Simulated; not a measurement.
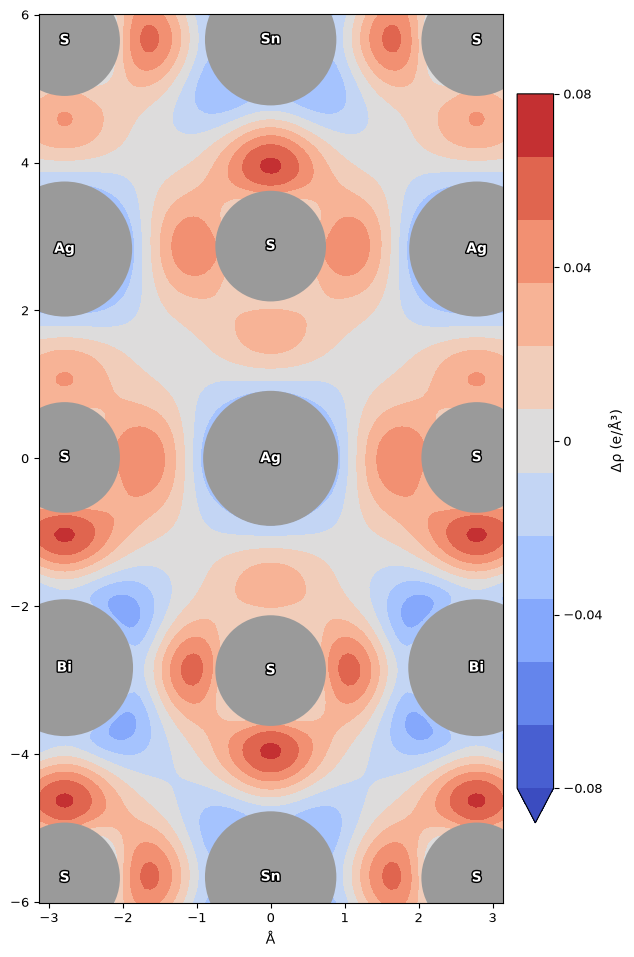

Figure 1: Ag$_{2}$SnBiS$_{4}$. Density of the crystal less the sum of free-atom densities: a map on the (010) plane of the conventional cell, with grey discs over the atomic cores. Cores are masked to 0.9 Å (Ag), 0.9 Å (Sn), 0.9 Å (Bi) and 0.7 Å (S).

Space group I-4m2; the calculation finds a residual pressure of about −4 GPa at this fixed cell. The cell comes from a database of computed structures, not from a measurement.

All numbers below come from DFT PBEsol, scalar-relativistic, plane waves, PAW.

In a PAW calculation such maps are meaningful between the atoms, not at the nuclei.

The calculation's input:

```
crystal:
  lattice:
    - [5.572734, 0.0, 0.0]
    - [0.0, 5.572734, 0.0]
    - [-2.786367, -2.786367, 5.66103]
  atoms:
    - { symbol: Ag, position: [0.5, 0.5, 0.0] }
    - { symbol: Ag, position: [0.75, 0.25, 0.5] }
    - { symbol: Sn, position: [0.0, 0.0, 0.0] }
    - { symbol: Bi, position: [0.25, 0.75, 0.5] }
    - { symbol: S, position: [0.998933, 0.498933, 0.997866] }
    - { symbol: S, position: [0.246519, 0.246519, 0.493038] }
    - { symbol: S, position: [0.501067, 0.001067, 0.002134] }
    - { symbol: S, position: [0.753481, 0.753481, 0.506962] }
basis:
  ecutwfc: 420
  fft_grid_basis: typed
kpoints:
  mp_grid: { grid: [6, 6, 6] }
hamiltonian:
  xc: pbesol
  pseudopotentials: { kind: paw }
scf:
  occupations: { method: gaussian, width: 0.05 }
output:
  forces: true
  stress: true
  eigenvalues: true
  bader: true
  write_density: true
  volumetric_format: npy
  elf: true
```

Command:

```sh
dft run input.yaml --threads 2 --pin off --max-ram 4096MiB --backend cpu --events-out ev --progress --plain --runs-dir out
```

The picture shows the conventional cell (a = 5.57 Å, b = 5.57 Å, c = 11.32 Å, α = 90.00°, β = 90.00°, γ = 90.00°).

**What does the deformation density say about the bonding?**

Ag–S (2.79 Å): Δρ is +0.03 e/Å³ at the midpoint. S–Sn (2.79 Å): Δρ is +0.04 e/Å³ at the midpoint. Bi–S (2.79 Å): Δρ is +0.03 e/Å³ at the midpoint. Over the whole cell, outside the masked cores, the largest gain, 0.07 e/Å³, lies 1.1 Å from a sulfur nucleus, and the largest loss, 0.05 e/Å³, lies 1.2 Å from a bismuth nucleus. In all about 0.17 e an atom is rearranged against the free atoms. Bader charges: Ag +0.41, Sn +1.16, Bi +1.25 and S −0.81 e.

**Metal or insulator at this level?**

It is metallic at this level of theory.

Cost of the run: 68 s on 2 threads of Arm Neoverse N1, with other jobs on the host, peak memory 0.56 GiB.
